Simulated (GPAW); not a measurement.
The Cu K edge of atom 2 in Cu2Se (Fm-3m), with 4 Se at 2.51 Å (tetrahedral, site symmetry -43m), was computed in 2 ways: excited-electron core hole (neutral cell) and no core hole. Program and functional: GPAW, LDA, Gaussian full width 1.55 eV up to 4 eV, rising linearly to 3.5 eV at 25 eV; cells of 3 and 18 atoms (the run without a hole in the smaller).

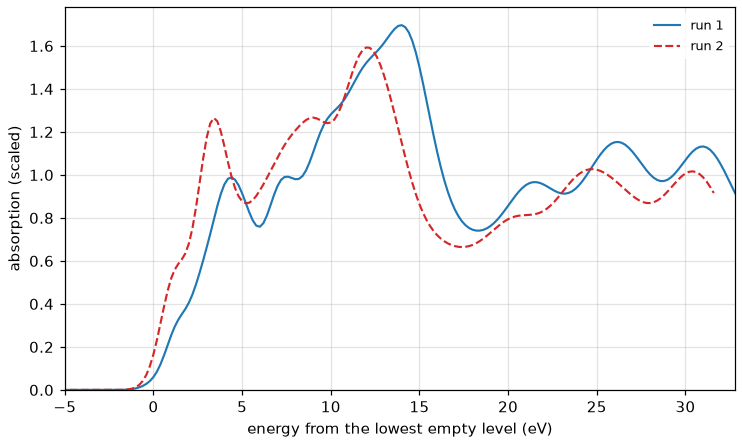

Each run is counted from its own lowest empty level or Fermi level and scaled to a mean of 1 over its first 20 eV.

Which run is which?

Run 1: no core hole (area from −2 to 6 eV 3.6, main maxima 4.4 eV (0.99), 14.0 eV (1.70), 21.6 eV (0.97) and 26.2 eV (1.15)). Run 2: excited-electron core hole (neutral cell) (area from −2 to 6 eV 5.0, main maxima 3.4 eV (1.26), 9.0 eV (1.27), 12.0 eV (1.59) and 24.8 eV (1.03)). With each curve scaled to its own mean, the area from −2 to 6 eV with the hole is 5.0 against 3.6, and the centre of weight from −1 to 20 eV moves by -1.1 eV: the hole pulls the absorber's empty states down.

What the underlying runs cost (GPAW, LDA, Cu2Se, cutoff 430 eV), all on 4 MPI ranks of Arm Neoverse V1, shared host:

| run | atoms | k-mesh | spectrum's k-mesh | empty bands | core hole | wall time |
| --- | --- | --- | --- | --- | --- | --- |
| SCF | 3 | 7×7×7 | – | – | – | 8 s |
| core-level spectrum | 3 | 10×10×10 | 6×6×6 | 32 | – | 21 s |
| core-level spectrum | 18 | 3×3×3 | 3×3×3 | 177 | XCH | 4.5 min |

[Hosts, paths, dates, database ids (printed as entryN), source tags and the programs' standing remarks are cut or masked in the printed files.]

[Lists of maxima count a maximum above −3 eV only where it reaches 4 % of the highest in the window and stands out from its surroundings by 2 % of it (1.5 % where it reaches 55 %); shoulders and weaker maxima are passed over, and of the rest the first, up to two pre-edge ones and the few strongest are named.]
